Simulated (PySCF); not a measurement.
# Solver options tried on CaCl

Aim: find out which solver settings change the answer for CaCl.

Method: method and basis as typed in the scripts; program: PySCF 2.14.0.

5 further runs of the same task are left out: 5 that didn't finish.

**1. The system as given**

CaCl: 2 atoms, charge 0, spin multiplicity 2.

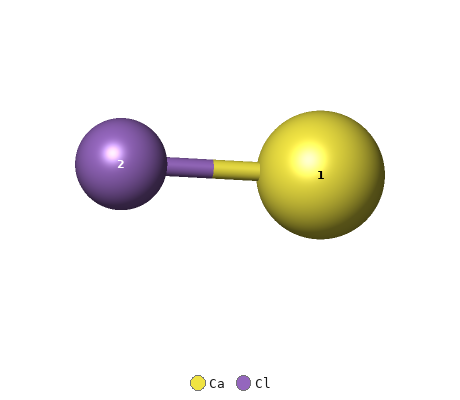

The starting geometry (calcium yellow, chlorine purple); atoms are numbered from 1 in the order of the file.

**2. The run that the others are compared with**

Input file input.py:

```python
from pyscf import gto, dft

mol = gto.M(
    atom='Ca 0 0 0; Cl 0 0 2.143',
    basis='minao',
    charge=0,
    spin=1,
    verbose=4,
)
mf = dft.UKS(mol, xc='m062x')
mf.kernel()
mf.stability(internal=True, external=True)
mf.dip_moment()
print('orbital energies (hartree):', [e[max(0, n-3):n+3].round(4) for e, n in zip(mf.mo_energy, mol.nelec)])
```

Launch:

```
> OMP_NUM_THREADS=1 python input.py
```

The log of this run is left out.

Base result: E(SCF) = -1137.696994 Eh, 7 cycles, ⟨S²⟩ = 0.750, μ = 7.86 D, internal stable; real -> complex stable; UHF/UKS -> GHF/GKS stable.

The bond length is a typed value, not an optimised one.

**3. DIIS space 20**

Edit 1 changes DIIS space: default → 20.

Edit input.py of step 2 so:

```diff
@@ -10,2 +10,3 @@
 mf = dft.UKS(mol, xc='m062x')
+mf.diis_space = 20
 mf.kernel()
```

Launch:

```
> OMP_NUM_THREADS=1 python input.py
```

Standard output:

```text
PySCF version 2.14.0

[INPUT] verbose = 4
[INPUT] num. atoms = 2
[INPUT] num. electrons = 37
[INPUT] charge = 0
[INPUT] spin (= nelec alpha-beta = 2S) = 1
[INPUT] symmetry False subgroup None
[INPUT] Mole.unit = angstrom
[INPUT] Symbol           X                Y                Z      unit          X                Y                Z       unit  Magmom
[INPUT]  1 Ca     0.000000000000   0.000000000000   0.000000000000 AA    0.000000000000   0.000000000000   0.000000000000 Bohr   0.0
[INPUT]  2 Cl     0.000000000000   0.000000000000   2.143000000000 AA    0.000000000000   0.000000000000   4.049683084943 Bohr   0.0

nuclear repulsion = 83.9571869868409
number of shells = 4
number of NR pGTOs = 104
number of NR cGTOs = 19
basis = minao
ecp = {}

******** <class 'pyscf.dft.uks.UKS'> ********
method = UKS
initial guess = minao
damping factor = 0
level_shift factor = 0
DIIS = <class 'pyscf.scf.diis.CDIIS'>
diis_start_cycle = 1
diis_space = 20
diis_damp = 0
SCF conv_tol = 1e-09
SCF conv_tol_grad = None
SCF max_cycles = 50
direct_scf = True
direct_scf_tol = 1e-13
number electrons alpha = 19  beta = 18
XC library pyscf.dft.libxc version 7.0.0
    S. Lehtola, C. Steigemann, M. J.T. Oliveira, and M. A.L. Marques.,  SoftwareX 7, 1–5 (2018)
XC functionals = m062x
    Y. Zhao and D. G. Truhlar.,  Theor. Chem. Acc. 120, 215 (2008)
    Y. Zhao and D. G. Truhlar.,  Theor. Chem. Acc. 120, 215 (2008)
radial grids:
    Treutler-Ahlrichs [JCP 102, 346 (1995); DOI:10.1063/1.469408] (M4) radial grids

becke partition: Becke, JCP 88, 2547 (1988); DOI:10.1063/1.454033
pruning grids: <function nwchem_prune>
grids dens level: 3
symmetrized grids: False
atomic radii adjust function: <function treutler_atomic_radii_adjust>
small_rho_cutoff = 0
Set gradient conv threshold to 3.16228e-05
tot grids = 39304
init E= -1137.95457446795
cycle= 1 E= -1137.68581592608  delta_E= 0.269  |g|= 0.0322  |ddm|= 1.42
cycle= 2 E= -1137.696635669  delta_E= -0.0108  |g|= 0.00893  |ddm|= 0.375
cycle= 3 E= -1137.69691327957  delta_E= -0.000278  |g|= 0.00429  |ddm|= 0.104
cycle= 4 E= -1137.69699218549  delta_E= -7.89e-05  |g|= 0.00064  |ddm|= 0.0381
cycle= 5 E= -1137.69699401401  delta_E= -1.83e-06  |g|= 3.48e-05  |ddm|= 0.00482
cycle= 6 E= -1137.69699401902  delta_E= -5.01e-09  |g|= 1.97e-06  |ddm|= 0.000272
cycle= 7 E= -1137.69699401903  delta_E= -1.25e-11  |g|= 2.41e-08  |ddm|= 1.32e-05
Extra cycle  E= -1137.69699401903  delta_E= 4.55e-13  |g|= 5.21e-09  |ddm|= 2.27e-07
converged SCF energy = -1137.69699401903  <S^2> = 0.75  2S+1 = 2
uhf_internal: lowest eigs of H = [0.13980237 0.13980242 0.41739314]
<class 'pyscf.dft.uks.UKS'> wavefunction is stable in the internal stability analysis
uhf_real2complex: lowest eigs of H = [0.06229186 0.06229191 0.07926545]
<class 'pyscf.dft.uks.UKS'> wavefunction is stable in the real -> complex stability analysis
uhf_external: lowest eigs of H = [0.06034007 0.06149208 0.0617307 ]
<class 'pyscf.dft.uks.UKS'> wavefunction is stable in the UHF/UKS -> GHF/GKS stability analysis
Dipole moment(X, Y, Z, Debye): -0.00000, -0.00000, -7.85696
orbital energies (hartree): [array([-0.2721, -0.2721, -0.1792]), array([-0.2685, -0.2685, -0.2615, -0.0826])]
```

It took 4.6 s on 1 thread of Intel Xeon 6975P-C, shared host.

Outcome: E(SCF) = -1137.696994 Eh (no change), 7 cycles, ⟨S²⟩ = 0.750, μ = 7.86 D, internal stable; real -> complex stable; UHF/UKS -> GHF/GKS stable.

**4. Convergence threshold 1e-05 hartree**

Edit 2 changes convergence threshold: default → 1e-05 hartree.

Edit input.py of step 2 so:

```diff
@@ -10,2 +10,3 @@
 mf = dft.UKS(mol, xc='m062x')
+mf.conv_tol = 1e-05
 mf.kernel()
```

Launch:

```
> OMP_NUM_THREADS=1 python input.py
```

Standard output:

```text
[... 27 set-up lines left out, the same as in an earlier log ...]
diis_space = 8
[... 1 set-up line left out, the same as in an earlier log ...]
SCF conv_tol = 1e-05
[... 19 set-up lines left out, the same as in an earlier log ...]
Set gradient conv threshold to 0.00316228
[... 1 set-up line left out, the same as in an earlier log ...]
init E= -1137.95457446795
cycle= 1 E= -1137.68581592608  delta_E= 0.269  |g|= 0.0322  |ddm|= 1.42
cycle= 2 E= -1137.696635669  delta_E= -0.0108  |g|= 0.00893  |ddm|= 0.375
cycle= 3 E= -1137.69691327957  delta_E= -0.000278  |g|= 0.00429  |ddm|= 0.104
cycle= 4 E= -1137.69699218549  delta_E= -7.89e-05  |g|= 0.00064  |ddm|= 0.0381
cycle= 5 E= -1137.69699401401  delta_E= -1.83e-06  |g|= 3.48e-05  |ddm|= 0.00482
Extra cycle  E= -1137.69699401886  delta_E= -4.85e-09  |g|= 6.41e-06  |ddm|= 0.000308
converged SCF energy = -1137.69699401886  <S^2> = 0.75  2S+1 = 2
uhf_internal: lowest eigs of H = [0.13982001 0.13982002 0.41738123]
<class 'pyscf.dft.uks.UKS'> wavefunction is stable in the internal stability analysis
uhf_real2complex: lowest eigs of H = [0.06230034 0.06230035 0.07927316]
<class 'pyscf.dft.uks.UKS'> wavefunction is stable in the real -> complex stability analysis
uhf_external: lowest eigs of H = [0.0603475  0.06150044 0.2981981 ]
<class 'pyscf.dft.uks.UKS'> wavefunction is stable in the UHF/UKS -> GHF/GKS stability analysis
Dipole moment(X, Y, Z, Debye):  0.00000, -0.00000, -7.85671
orbital energies (hartree): [array([-0.2721, -0.2721, -0.1792]), array([-0.2685, -0.2685, -0.2615, -0.0826])]
```

It took 4 s on 1 thread of Intel Xeon 6975P-C, shared host.

Outcome: E(SCF) = -1137.696994 Eh (no change), 5 cycles, ⟨S²⟩ = 0.750, μ = 7.86 D, internal stable; real -> complex stable; UHF/UKS -> GHF/GKS stable.

**5. Damping 0.2**

Edit 3 changes damping: none → 0.2.

Edit input.py of step 2 so:

```diff
@@ -10,2 +10,4 @@
 mf = dft.UKS(mol, xc='m062x')
+mf.damp = 0.2
+mf.diis_start_cycle = 8
 mf.kernel()
```

Launch:

```
> OMP_NUM_THREADS=1 python input.py
```

Standard output:

```text
[... 23 set-up lines left out, the same as in an earlier log ...]
damping factor = 0.2
[... 2 set-up lines left out, the same as in an earlier log ...]
diis_start_cycle = 8
[... 24 set-up lines left out, the same as in an earlier log ...]
init E= -1137.95457446795
cycle= 1 E= -1137.68581592608  delta_E= 0.269  |g|= 0.0322  |ddm|= 1.42
cycle= 2 E= -1137.69408001853  delta_E= -0.00826  |g|= 0.0237  |ddm|= 0.244
cycle= 3 E= -1137.69692091423  delta_E= -0.00284  |g|= 0.00505  |ddm|= 0.23
cycle= 4 E= -1137.69699300394  delta_E= -7.21e-05  |g|= 0.00083  |ddm|= 0.0275
cycle= 5 E= -1137.69699392705  delta_E= -9.23e-07  |g|= 0.000245  |ddm|= 0.00173
cycle= 6 E= -1137.69699400955  delta_E= -8.25e-08  |g|= 7.72e-05  |ddm|= 0.00049
cycle= 7 E= -1137.69699401805  delta_E= -8.49e-09  |g|= 2.46e-05  |ddm|= 0.000161
cycle= 8 E= -1137.69699401901  delta_E= -9.62e-10  |g|= 3.73e-06  |ddm|= 6.55e-05
Extra cycle  E= -1137.69699401903  delta_E= -2.27e-11  |g|= 5.75e-07  |ddm|= 1.02e-05
converged SCF energy = -1137.69699401903  <S^2> = 0.75  2S+1 = 2
uhf_internal: lowest eigs of H = [0.13980226 0.13980227 0.41739282]
<class 'pyscf.dft.uks.UKS'> wavefunction is stable in the internal stability analysis
uhf_real2complex: lowest eigs of H = [0.06229181 0.06229181 0.07926538]
<class 'pyscf.dft.uks.UKS'> wavefunction is stable in the real -> complex stability analysis
uhf_external: lowest eigs of H = [0.06033996 0.061492   0.061735  ]
<class 'pyscf.dft.uks.UKS'> wavefunction is stable in the UHF/UKS -> GHF/GKS stability analysis
Dipole moment(X, Y, Z, Debye): -0.00000,  0.00000, -7.85696
orbital energies (hartree): [array([-0.2721, -0.2721, -0.1792]), array([-0.2685, -0.2685, -0.2615, -0.0826])]
```

It took 4.3 s on 1 thread of Intel Xeon 6975P-C, shared host.

Result: E(SCF) = -1137.696994 Eh (no change), 8 cycles, ⟨S²⟩ = 0.750, μ = 7.86 D, internal stable; real -> complex stable; UHF/UKS -> GHF/GKS stable.

The script also starts DIIS later, which adds to the count of cycles.

**6. Damping 0.8**

Edit 4 changes damping: none → 0.8.

Edit input.py of step 2 so:

```diff
@@ -10,2 +10,4 @@
 mf = dft.UKS(mol, xc='m062x')
+mf.damp = 0.8
+mf.diis_start_cycle = 8
 mf.kernel()
```

Launch:

```
> OMP_NUM_THREADS=1 python input.py
```

Standard output:

```text
[... 23 set-up lines left out, the same as in an earlier log ...]
damping factor = 0.8
[... 27 set-up lines left out, the same as in an earlier log ...]
init E= -1137.95457446795
cycle= 1 E= -1137.68581592608  delta_E= 0.269  |g|= 0.0322  |ddm|= 1.42
cycle= 2 E= -1137.68714516252  delta_E= -0.00133  |g|= 0.0321  |ddm|= 0.0385
cycle= 3 E= -1137.68870275938  delta_E= -0.00156  |g|= 0.032  |ddm|= 0.0442
cycle= 4 E= -1137.69048055414  delta_E= -0.00178  |g|= 0.0311  |ddm|= 0.0503
cycle= 5 E= -1137.69233535077  delta_E= -0.00185  |g|= 0.0285  |ddm|= 0.0549
cycle= 6 E= -1137.69399033237  delta_E= -0.00165  |g|= 0.0243  |ddm|= 0.0549
cycle= 7 E= -1137.69521624789  delta_E= -0.00123  |g|= 0.0193  |ddm|= 0.0492
cycle= 8 E= -1137.69668820073  delta_E= -0.00147  |g|= 0.00845  |ddm|= 0.221
cycle= 9 E= -1137.69699054929  delta_E= -0.000302  |g|= 0.000927  |ddm|= 0.071
cycle= 10 E= -1137.6969939991  delta_E= -3.45e-06  |g|= 7.02e-05  |ddm|= 0.00724
cycle= 11 E= -1137.69699401801  delta_E= -1.89e-08  |g|= 1.57e-05  |ddm|= 0.000642
cycle= 12 E= -1137.69699401903  delta_E= -1.02e-09  |g|= 9.55e-07  |ddm|= 0.000125
cycle= 13 E= -1137.69699401903  delta_E= -3.41e-12  |g|= 1.33e-07  |ddm|= 6.49e-06
Extra cycle  E= -1137.69699401903  delta_E= -4.55e-13  |g|= 2.67e-08  |ddm|= 1.24e-06
converged SCF energy = -1137.69699401903  <S^2> = 0.75  2S+1 = 2
uhf_internal: lowest eigs of H = [0.13980229 0.13980229 0.4173932 ]
<class 'pyscf.dft.uks.UKS'> wavefunction is stable in the internal stability analysis
uhf_real2complex: lowest eigs of H = [0.06229183 0.06229183 0.07926541]
<class 'pyscf.dft.uks.UKS'> wavefunction is stable in the real -> complex stability analysis
uhf_external: lowest eigs of H = [0.06034    0.06149202 0.06173356]
<class 'pyscf.dft.uks.UKS'> wavefunction is stable in the UHF/UKS -> GHF/GKS stability analysis
Dipole moment(X, Y, Z, Debye): -0.00000,  0.00000, -7.85696
orbital energies (hartree): [array([-0.2721, -0.2721, -0.1792]), array([-0.2685, -0.2685, -0.2615, -0.0826])]
```

Run time: 4.9 s. Hardware: 1 thread of Intel Xeon 6975P-C, shared host.

This run: E(SCF) = -1137.696994 Eh (no change), 13 cycles, ⟨S²⟩ = 0.750, μ = 7.86 D, internal stable; real -> complex stable; UHF/UKS -> GHF/GKS stable.

The script also starts DIIS later, which adds to the count of cycles.

**7. Comparison**

| run | E(SCF) (hartree) | from base (eV) | cycles | SCF dipole (D) | after the SCF |
| --- | --- | --- | --- | --- | --- |
| base | -1137.696994 | 0 | 7 | 7.86 | stable |
| DIIS space 20 | -1137.696994 | 0.0000 | 7 | 7.86 | stable |
| convergence threshold 1e-05 hartree | -1137.696994 | 0.0000 | 5 | 7.86 | stable |
| damping 0.2 | -1137.696994 | 0.0000 | 8 | 7.86 | stable |
| damping 0.8 | -1137.696994 | 0.0000 | 13 | 7.86 | stable |

Wall time on 1 thread of Intel Xeon 6975P-C, shared host, start-up included: base 4.4 s; DIIS space 20 4.6 s; convergence threshold 1e-05 hartree 4 s; damping 0.2 4.3 s; damping 0.8 4.9 s.

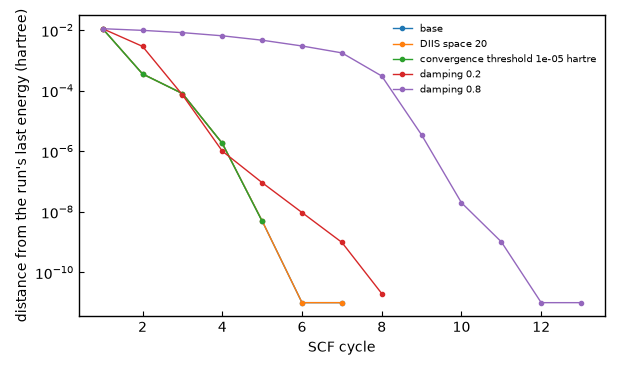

How each run approaches its own final energy.

No change of the SCF energy comes from DIIS space 20 or convergence threshold 1e-05 hartree or damping 0.2 or damping 0.8. The base needs 7 cycles and the run with damping 0.8 needs 13. The cycles with DIIS space 20 repeat those of the base digit for digit, so the setting never acted.
